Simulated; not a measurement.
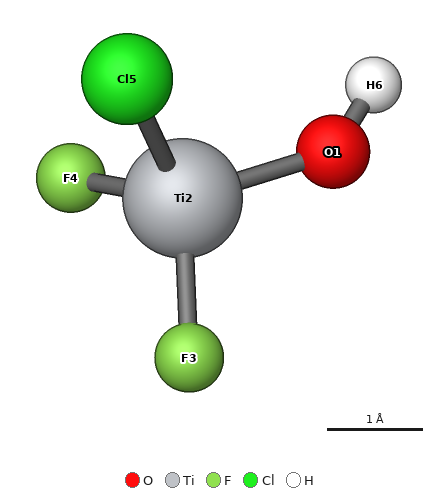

Fig. 1: The starting structure (ball-and-stick view, seen at a tilt; atoms are numbered from 1 in the order of the input). Sticks mark near contacts.

# TiHClOF₂: molecular dynamics

System: TiHClOF₂.
Method: RKS PBE-d3bj/def2-SVP.

The geometry comes from this level: PBE0-D4/def2-TZVP. Figures and captions count atoms from 1; the log counts them from 0 in places.

## Output
```
Functional definition: PBE
  name "PBE"
  cite "Perdew, Burke & Ernzerhof, Phys. Rev. Lett. 77, 3865 (1996) doi:10.1103/PhysRevLett.77.3865"
  parent pbe
  parameter kappa = 0.804
  parameter beta = 0.06672455060314922
  exchange = pbe_x(kappa = kappa, mu = beta*pi^2/3)
  correlation = pbe_c(beta = beta)
1072 factors; their error is unknown
mean field evaluation 1: about -43102.2653 eV, gradient 7.5e1 eV
mean field evaluation 2: about -42782.8393 eV, gradient 4.1e2 eV
mean field evaluation 4: about -43105.0465 eV, gradient 5.6e1 eV
mean field evaluation 8: about -43111.8016 eV, gradient 5.8e-1 eV
mean field evaluation 16: about -43111.7612 eV, gradient 6.5e-4 eV
mean field -43111.76115535 eV, -1584.3280002580 hartree, gradient 2.9e-5 eV, S^2 0.000000; 0 other end points of the search recorded, 0 dependent functions left out
the calculation of the forces begins
reference -43111.76125894 eV, -1584.3280040647 hartree; 33, 33 occupied and 63, 63 virtual orbitals, 1072 factors
md step     0: t =     0.00 fs  T =   500.0 K  F+E_penalty+E_count = -43111.88051835 eV  E_kin = 0.258520 eV  conserved = -43111.62199835 eV  (29 SCF iters)
these checks for a lower state are left out or cut short: starts, cluster_reference, orbital_swaps, neighbouring_geometries, increment
1072 factors; their error is unknown
mean field -43111.76101127 eV, -1584.3279949631 hartree, gradient 2.0e-5 eV, S^2 0.000000; 0 other end points of the search recorded, 0 dependent functions left out
[... from here on the field's lines of each further geometry are left out, up to the last ...]
md step     1: t =     1.00 fs  T =   499.6 K  F+E_penalty+E_count = -43111.88031355 eV  E_kin = 0.258332 eV  conserved = -43111.62198191 eV  (30 SCF iters, 3 dispersion substeps)
md step     2: t =     2.00 fs  T =   499.1 K  F+E_penalty+E_count = -43111.88065309 eV  E_kin = 0.258062 eV  conserved = -43111.62259109 eV  (30 SCF iters, 3 dispersion substeps)
md step     3: t =     3.00 fs  T =   485.0 K  F+E_penalty+E_count = -43111.87338443 eV  E_kin = 0.250773 eV  conserved = -43111.62261145 eV  (30 SCF iters, 3 dispersion substeps)
md step     4: t =     4.00 fs  T =   456.8 K  F+E_penalty+E_count = -43111.85822262 eV  E_kin = 0.236188 eV  conserved = -43111.62203681 eV  (31 SCF iters, 3 dispersion substeps)
md step     5: t =     5.00 fs  T =   428.8 K  F+E_penalty+E_count = -43111.84347434 eV  E_kin = 0.221725 eV  conserved = -43111.62175732 eV  (31 SCF iters, 3 dispersion substeps)
md step     6: t =     6.00 fs  T =   408.5 K  F+E_penalty+E_count = -43111.83330466 eV  E_kin = 0.211215 eV  conserved = -43111.62210926 eV  (31 SCF iters, 3 dispersion substeps)
md step     7: t =     7.00 fs  T =   387.2 K  F+E_penalty+E_count = -43111.82262300 eV  E_kin = 0.200175 eV  conserved = -43111.62248636 eV  (31 SCF iters, 3 dispersion substeps)
md step     8: t =     8.00 fs  T =   356.0 K  F+E_penalty+E_count = -43111.80613810 eV  E_kin = 0.184069 eV  conserved = -43111.62213331 eV  (32 SCF iters, 3 dispersion substeps)
md step     9: t =     9.00 fs  T =   323.8 K  F+E_penalty+E_count = -43111.78884437 eV  E_kin = 0.167401 eV  conserved = -43111.62154161 eV  (31 SCF iters, 3 dispersion substeps)
md step    10: t =    10.00 fs  T =   303.9 K  F+E_penalty+E_count = -43111.77878228 eV  E_kin = 0.157137 eV  conserved = -43111.62178560 eV  (31 SCF iters, 3 dispersion substeps)
md step    11: t =    11.00 fs  T =   291.4 K  F+E_penalty+E_count = -43111.77280621 eV  E_kin = 0.150691 eV  conserved = -43111.62230825 eV  (31 SCF iters, 3 dispersion substeps)
md step    12: t =    12.00 fs  T =   274.5 K  F+E_penalty+E_count = -43111.76379252 eV  E_kin = 0.141920 eV  conserved = -43111.62212773 eV  (31 SCF iters, 3 dispersion substeps)
md step    13: t =    13.00 fs  T =   257.0 K  F+E_penalty+E_count = -43111.75417956 eV  E_kin = 0.132885 eV  conserved = -43111.62162065 eV  (31 SCF iters, 3 dispersion substeps)
md step    14: t =    14.00 fs  T =   251.6 K  F+E_penalty+E_count = -43111.75127409 eV  E_kin = 0.130095 eV  conserved = -43111.62158581 eV  (31 SCF iters, 3 dispersion substeps)
md step    15: t =    15.00 fs  T =   259.1 K  F+E_penalty+E_count = -43111.75557254 eV  E_kin = 0.133983 eV  conserved = -43111.62209101 eV  (32 SCF iters, 3 dispersion substeps)
md step    16: t =    16.00 fs  T =   266.8 K  F+E_penalty+E_count = -43111.75973597 eV  E_kin = 0.137949 eV  conserved = -43111.62239822 eV  (32 SCF iters, 3 dispersion substeps)
md step    17: t =    17.00 fs  T =   267.5 K  F+E_penalty+E_count = -43111.75952308 eV  E_kin = 0.138293 eV  conserved = -43111.62196683 eV  (32 SCF iters, 3 dispersion substeps)
md step    18: t =    18.00 fs  T =   271.2 K  F+E_penalty+E_count = -43111.76094462 eV  E_kin = 0.140222 eV  conserved = -43111.62159815 eV  (30 SCF iters, 3 dispersion substeps)
md step    19: t =    19.00 fs  T =   285.9 K  F+E_penalty+E_count = -43111.76890078 eV  E_kin = 0.147842 eV  conserved = -43111.62209285 eV  (32 SCF iters, 3 dispersion substeps)
the calculation of the forces begins
reference -43111.65734347 eV, -1584.3241852416 hartree; 33, 33 occupied and 63, 63 virtual orbitals, 1072 factors
1072 factors; their error is unknown
mean field evaluation 192: about -43111.6572 eV, gradient 2.2e-2 eV
mean field -43111.65724073 eV, -1584.3241814658 hartree, gradient 1.1e-5 eV, S^2 0.000000; 1 other end points of the search recorded, 0 dependent functions left out
the calculation of the forces begins
reference -43111.65734347 eV, -1584.3241852416 hartree; 33, 33 occupied and 63, 63 virtual orbitals, 1072 factors
md step    20: t =    20.00 fs  T =   300.3 K  F+E_penalty+E_count = -43111.77660216 eV  E_kin = 0.155248 eV  conserved = -43111.62256669 eV  (30 SCF iters, 3 dispersion substeps)
```

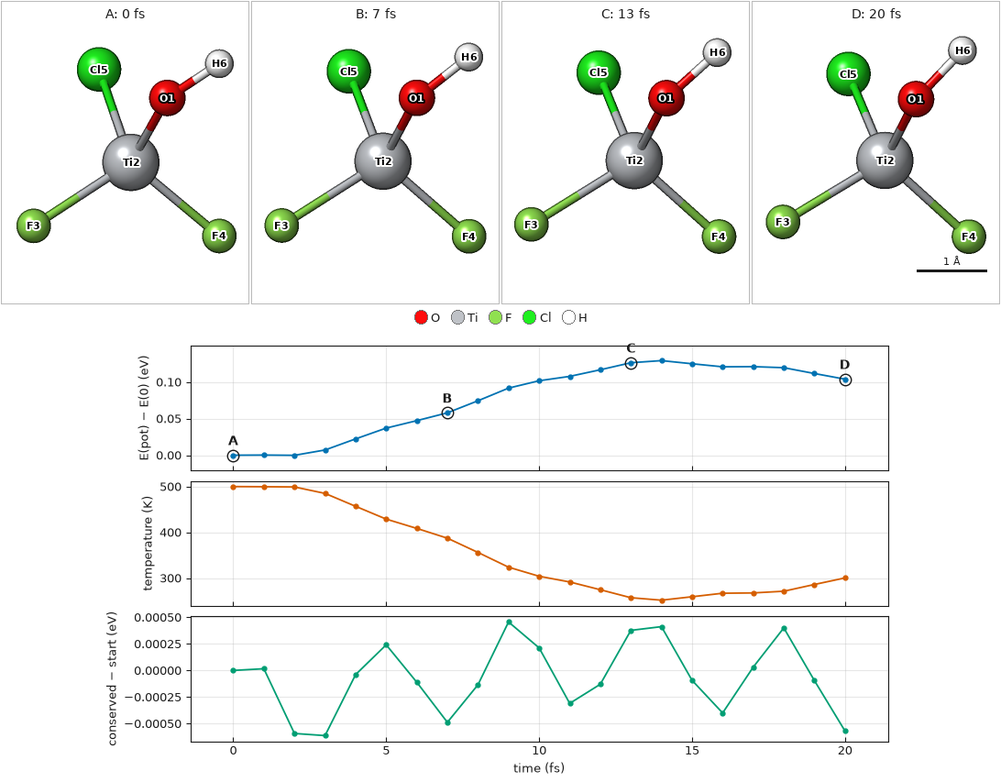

Fig. 2: Frames of the molecular dynamics (ball-and-stick, seen at a tilt) above the curves, on which the letters mark them. The trajectory kept here has 21 frames over 20 fs. The temperature starts at 500 K, ranges from 252 to 500 K and averages 275 K over the second half. The potential energy ends 0.104 eV above its first value. The conserved quantity stays within 0.0011 eV. After an unweighted best fit of the last frame on the first, the root-mean-square displacement is 0.13 Å.

```
Total energy: -43111.77670491 eV, -1584.3285716935 hartree
Atom 0 at    -0.628419     0.208735     1.314073 Å, force     0.606731    -0.234214    -0.714207 eV/Å
Atom 1 at    -0.007668    -0.040487    -0.374141 Å, force    -1.043556     0.195265    -0.416354 eV/Å
Atom 2 at    -1.184156     0.718678    -1.452499 Å, force     0.380591    -0.434528     0.484784 eV/Å
Atom 3 at     0.239970    -1.720140    -0.851803 Å, force    -0.176291     0.317716     0.341996 eV/Å
Atom 4 at     1.878150     0.948559    -0.831127 Å, force     0.321055     0.164449     0.202514 eV/Å
Atom 5 at    -0.089662     0.046136     2.111742 Å, force    -0.088529    -0.008687     0.101267 eV/Å
Dipole moment:     0.120779    -0.075648     0.502755 e Å
```

## Trajectory as extended XYZ (Å, eV, eV/Å), 21 frames, from step=0 to step=20
```
6
Properties=species:S:1:pos:R:3:forces:R:3 step=0 time_fs=0.0 energy=-43111.88052 temperature=500.0
O    -0.4923    0.1805    1.2520   -0.2578   0.2865  -0.4993
Ti   -0.0168   -0.0223   -0.4280   -0.0391  -0.0558  -0.0770
F    -1.2499    0.6703   -1.4504   -0.0915   0.0379  -0.0602
F     0.1709   -1.7222   -0.7767    0.0004  -0.1090  -0.0180
Cl    1.9067    0.9690   -0.7722    0.2025   0.1030  -0.0337
H    -0.2764   -0.1392    2.1293    0.1855  -0.2625   0.6882
6
Properties=species:S:1:pos:R:3:forces:R:3 step=1 time_fs=1.0 energy=-43111.88031 temperature=499.6
O    -0.5010    0.1827    1.2578   -0.2065   0.2534  -0.6364
Ti   -0.0137   -0.0242   -0.4249   -0.3359   0.0792  -0.1109
F    -1.2501    0.6750   -1.4536    0.0968  -0.0739   0.0935
F     0.1744   -1.7218   -0.7809    0.0049  -0.1184  -0.0047
Cl    1.9042    0.9675   -0.7752    0.2417   0.1174  -0.0247
H    -0.2635   -0.1300    2.1322    0.1990  -0.2576   0.6832
6
Properties=species:S:1:pos:R:3:forces:R:3 step=2 time_fs=2.0 energy=-43111.88065 temperature=499.1
O    -0.5098    0.1851    1.2631   -0.0425   0.0841  -0.3633
Ti   -0.0107   -0.0260   -0.4217   -0.6151   0.2053  -0.1443
F    -1.2501    0.6797   -1.4567    0.2708  -0.1793   0.2373
F     0.1779   -1.7214   -0.7851    0.0090  -0.1280   0.0085
Cl    1.9019    0.9661   -0.7782    0.2815   0.1325  -0.0164
H    -0.2487   -0.1233    2.1417    0.0963  -0.1145   0.2781
6
Properties=species:S:1:pos:R:3:forces:R:3 step=3 time_fs=3.0 energy=-43111.87338 temperature=485.0
O    -0.5187    0.1875    1.2683    0.1825  -0.1257   0.0567
Ti   -0.0078   -0.0278   -0.4186   -0.8738   0.3205  -0.1748
F    -1.2500    0.6843   -1.4596    0.4292  -0.2773   0.3700
F     0.1814   -1.7212   -0.7893    0.0122  -0.1353   0.0219
Cl    1.8996    0.9647   -0.7813    0.3203   0.1475  -0.0084
H    -0.2330   -0.1177    2.1538   -0.0704   0.0702  -0.2654
6
Properties=species:S:1:pos:R:3:forces:R:3 step=4 time_fs=4.0 energy=-43111.85822 temperature=456.8
O    -0.5275    0.1898    1.2735    0.3857  -0.2820   0.3410
Ti   -0.0050   -0.0296   -0.4155   -1.1111   0.4241  -0.2000
F    -1.2498    0.6888   -1.4624    0.5714  -0.3673   0.4908
F     0.1849   -1.7210   -0.7935    0.0140  -0.1379   0.0361
Cl    1.8974    0.9633   -0.7843    0.3561   0.1615  -0.0004
H    -0.2180   -0.1113    2.1634   -0.2162   0.2015  -0.6673
6
Properties=species:S:1:pos:R:3:forces:R:3 step=5 time_fs=5.0 energy=-43111.84347 temperature=428.8
O    -0.5360    0.1920    1.2789    0.5040  -0.3397   0.3377
Ti   -0.0025   -0.0313   -0.4125   -1.3262   0.5153  -0.2196
F    -1.2492    0.6931   -1.4650    0.6973  -0.4491   0.5993
F     0.1884   -1.7208   -0.7977    0.0141  -0.1337   0.0513
Cl    1.8953    0.9620   -0.7874    0.3873   0.1738   0.0079
H    -0.2050   -0.1031    2.1666   -0.2765   0.2334  -0.7766
6
Properties=species:S:1:pos:R:3:forces:R:3 step=6 time_fs=6.0 energy=-43111.83331 temperature=408.5
O    -0.5442    0.1939    1.2845    0.5058  -0.2954   0.0203
Ti   -0.0003   -0.0328   -0.4095   -1.5179   0.5934  -0.2350
F    -1.2482    0.6972   -1.4672    0.8065  -0.5223   0.6951
F     0.1919   -1.7208   -0.8018    0.0124  -0.1223   0.0678
Cl    1.8933    0.9607   -0.7904    0.4130   0.1841   0.0169
H    -0.1947   -0.0926    2.1624   -0.2198   0.1626  -0.5651
6
Properties=species:S:1:pos:R:3:forces:R:3 step=7 time_fs=7.0 energy=-43111.82262 temperature=387.2
O    -0.5521    0.1957    1.2901    0.3966  -0.1770  -0.5330
Ti    0.0017   -0.0343   -0.4065   -1.6837   0.6573  -0.2487
F    -1.2469    0.7009   -1.4691    0.8980  -0.5863   0.7775
F     0.1954   -1.7208   -0.8059    0.0087  -0.1044   0.0855
Cl    1.8914    0.9595   -0.7934    0.4336   0.1924   0.0265
H    -0.1865   -0.0806    2.1528   -0.0532   0.0180  -0.1077
6
Properties=species:S:1:pos:R:3:forces:R:3 step=8 time_fs=8.0 energy=-43111.80614 temperature=356.0
O    -0.5598    0.1974    1.2954    0.2392  -0.0472  -1.1234
Ti    0.0032   -0.0356   -0.4037   -1.8206   0.7059  -0.2638
F    -1.2451    0.7044   -1.4705    0.9708  -0.6403   0.8456
F     0.1990   -1.7208   -0.8100    0.0034  -0.0817   0.1041
Cl    1.8896    0.9583   -0.7965    0.4498   0.1991   0.0367
H    -0.1788   -0.0684    2.1421    0.1575  -0.1359   0.4008
6
Properties=species:S:1:pos:R:3:forces:R:3 step=9 time_fs=9.0 energy=-43111.78884 temperature=323.8
O    -0.5673    0.1990    1.3000    0.1545   0.0109  -1.4698
Ti    0.0045   -0.0367   -0.4008   -1.9253   0.7384  -0.2822
F    -1.2428    0.7076   -1.4716    1.0237  -0.6833   0.8988
F     0.2025   -1.7209   -0.8140   -0.0035  -0.0562   0.1233
Cl    1.8880    0.9572   -0.7995    0.4626   0.2049   0.0472
H    -0.1696   -0.0575    2.1353    0.2880  -0.2146   0.6826
6
Properties=species:S:1:pos:R:3:forces:R:3 step=10 time_fs=10.0 energy=-43111.77878 temperature=303.9
O    -0.5748    0.2007    1.3038    0.2439  -0.0492  -1.3946
Ti    0.0053   -0.0378   -0.3980   -1.9960   0.7546  -0.3040
F    -1.2400    0.7104   -1.4722    1.0565  -0.7152   0.9367
F     0.2060   -1.7210   -0.8180   -0.0119  -0.0293   0.1429
Cl    1.8865    0.9561   -0.8025    0.4726   0.2099   0.0580
H    -0.1576   -0.0486    2.1350    0.2348  -0.1708   0.5610
6
Properties=species:S:1:pos:R:3:forces:R:3 step=11 time_fs=11.0 energy=-43111.77281 temperature=291.4
O    -0.5821    0.2023    1.3067    0.4892  -0.1917  -0.9932
Ti    0.0058   -0.0386   -0.3953   -2.0329   0.7550  -0.3276
F    -1.2366    0.7129   -1.4723    1.0695  -0.7359   0.9593
F     0.2096   -1.7211   -0.8218   -0.0219  -0.0007   0.1629
Cl    1.8851    0.9551   -0.8055    0.4793   0.2139   0.0691
H    -0.1434   -0.0414    2.1401    0.0167  -0.0406   0.1294
6
Properties=species:S:1:pos:R:3:forces:R:3 step=12 time_fs=12.0 energy=-43111.76379 temperature=274.5
O    -0.5891    0.2038    1.3090    0.7700  -0.3363  -0.5351
Ti    0.0058   -0.0394   -0.3926   -2.0379   0.7409  -0.3511
F    -1.2328    0.7150   -1.4719    1.0640  -0.7459   0.9673
F     0.2131   -1.7213   -0.8256   -0.0335   0.0305   0.1833
Cl    1.8838    0.9541   -0.8084    0.4815   0.2162   0.0808
H    -0.1290   -0.0345    2.1464   -0.2441   0.0946  -0.3452
6
Properties=species:S:1:pos:R:3:forces:R:3 step=13 time_fs=13.0 energy=-43111.75418 temperature=257.0
O    -0.5956    0.2051    1.3109    0.9660  -0.4224  -0.2479
Ti    0.0054   -0.0399   -0.3900   -2.0138   0.7135  -0.3728
F    -1.2283    0.7167   -1.4711    1.0411  -0.7457   0.9611
F     0.2166   -1.7214   -0.8293   -0.0470   0.0654   0.2043
Cl    1.8827    0.9533   -0.8114    0.4778   0.2162   0.0933
H    -0.1170   -0.0268    2.1494   -0.4242   0.1731  -0.6380
6
Properties=species:S:1:pos:R:3:forces:R:3 step=14 time_fs=14.0 energy=-43111.75127 temperature=251.6
O    -0.6016    0.2062    1.3127    1.0092  -0.4286  -0.2348
Ti    0.0046   -0.0403   -0.3875   -1.9623   0.6741  -0.3919
F    -1.2234    0.7180   -1.4697    1.0015  -0.7356   0.9409
F     0.2201   -1.7215   -0.8329   -0.0622   0.1039   0.2257
Cl    1.8817    0.9524   -0.8143    0.4677   0.2135   0.1070
H    -0.1090   -0.0174    2.1463   -0.4539   0.1728  -0.6469
6
Properties=species:S:1:pos:R:3:forces:R:3 step=15 time_fs=15.0 energy=-43111.75557 temperature=259.1
O    -0.6069    0.2070    1.3144    0.8829  -0.3617  -0.4966
Ti    0.0034   -0.0406   -0.3851   -1.8840   0.6230  -0.4078
F    -1.2179    0.7189   -1.4679    0.9451  -0.7152   0.9062
F     0.2235   -1.7215   -0.8364   -0.0790   0.1452   0.2474
Cl    1.8808    0.9516   -0.8172    0.4514   0.2083   0.1218
H    -0.1053   -0.0063    2.1371   -0.3164   0.1005  -0.3710
6
Properties=species:S:1:pos:R:3:forces:R:3 step=16 time_fs=16.0 energy=-43111.75974 temperature=266.8
O    -0.6118    0.2075    1.3158    0.6269  -0.2511  -0.9391
Ti    0.0019   -0.0408   -0.3827   -1.7777   0.5603  -0.4204
F    -1.2119    0.7195   -1.4656    0.8711  -0.6840   0.8563
F     0.2269   -1.7215   -0.8398   -0.0973   0.1872   0.2689
Cl    1.8801    0.9509   -0.8201    0.4299   0.2010   0.1376
H    -0.1047    0.0057    2.1242   -0.0529  -0.0135   0.0967
6
Properties=species:S:1:pos:R:3:forces:R:3 step=17 time_fs=17.0 energy=-43111.75952 temperature=267.5
O    -0.6162    0.2080    1.3166    0.3567  -0.1488  -1.3567
Ti   -0.0001   -0.0409   -0.3805   -1.6415   0.4860  -0.4288
F    -1.2055    0.7198   -1.4629    0.7783  -0.6410   0.7900
F     0.2303   -1.7213   -0.8430   -0.1165   0.2276   0.2896
Cl    1.8794    0.9503   -0.8229    0.4048   0.1923   0.1538
H    -0.1046    0.0176    2.1123    0.2183  -0.1161   0.5519
6
Properties=species:S:1:pos:R:3:forces:R:3 step=18 time_fs=18.0 energy=-43111.76095 temperature=271.2
O    -0.6204    0.2083    1.3166    0.2336  -0.1109  -1.4934
Ti   -0.0023   -0.0408   -0.3783   -1.4734   0.4000  -0.4319
F    -1.1987    0.7197   -1.4598    0.6656  -0.5853   0.7063
F     0.2336   -1.7211   -0.8461   -0.1363   0.2635   0.3089
Cl    1.8789    0.9496   -0.8257    0.3777   0.1831   0.1703
H    -0.1024    0.0284    2.1057    0.3327  -0.1505   0.7398
6
Properties=species:S:1:pos:R:3:forces:R:3 step=19 time_fs=19.0 energy=-43111.76890 temperature=285.9
O    -0.6245    0.2086    1.3157    0.3430  -0.1527  -1.2332
Ti   -0.0049   -0.0407   -0.3762   -1.2733   0.3027  -0.4282
F    -1.1916    0.7193   -1.4563    0.5328  -0.5164   0.6045
F     0.2368   -1.7207   -0.8490   -0.1563   0.2936   0.3264
Cl    1.8785    0.9491   -0.8284    0.3498   0.1739   0.1865
H    -0.0970    0.0377    2.1061    0.2040  -0.1011   0.5440
6
Properties=species:S:1:pos:R:3:forces:R:3 step=20 time_fs=20.0 energy=-43111.77660 temperature=300.3
O    -0.6284    0.2087    1.3141    0.6067  -0.2342  -0.7142
Ti   -0.0077   -0.0405   -0.3741   -1.0436   0.1953  -0.4164
F    -1.1842    0.7187   -1.4525    0.3806  -0.4345   0.4848
F     0.2400   -1.7201   -0.8518   -0.1763   0.3177   0.3420
Cl    1.8781    0.9486   -0.8311    0.3211   0.1644   0.2025
H    -0.0897    0.0461    2.1117   -0.0885  -0.0087   0.1013
```

This output came from the following input.

## Input
```yaml
crystal:
  periodic: [false, false, false]
  atoms:
    - {symbol: O, position_ang: [-0.492285, 0.180497, 1.252007]}
    - {symbol: Ti, position_ang: [-0.016810, -0.022275, -0.428035]}
    - {symbol: F, position_ang: [-1.249939, 0.670302, -1.450435]}
    - {symbol: F, position_ang: [0.170861, -1.722182, -0.776717]}
    - {symbol: Cl, position_ang: [1.906656, 0.969004, -0.772189]}
    - {symbol: H, position_ang: [-0.276382, -0.139246, 2.129268]}
basis:
  gaussian: {orbitals: def2-SVP}
hamiltonian: {xc: {name: PBE}, dispersion: d3bj}
md: {timestep: 1 fs, n_steps: 20, ensemble: nvt_nose_hoover, temperature: 500, initial_velocities: maxwell_boltzmann, seed: 909}
```

Command:
```bash
dft run in.yaml --threads 4 --pin off --events-out ev --progress --plain --max-ram 10444MiB
```

## Summary

- outcome: finished
- mean temperature over the second half: 275 K
- trajectory: 20 steps, 20 fs
- ensemble: nvt_nose_hoover
- temperature in the input: 500 K
- time step: 1 fs
- potential energy (last step): −43111.7767 eV
- mean-field energy (last step): −43111.6573 eV
- dispersion energy (last step): −0.1194 eV
- SCF solution under orbital rotations (last step): stable
- largest force (length of the vector) (last step): 1.140 eV/Å
- dipole moment (last step): 2.51 D
- hardware: 4 threads of Intel Xeon, 15 GiB of memory available, shared host
- wall time: 15 s (CPU time 51 s)
- peak memory: 0.4 GiB

## Remarks

So short a trajectory is not equilibrated. The temperature stays far from the 500 K of the thermostat over the second half: the run isn't equilibrated.
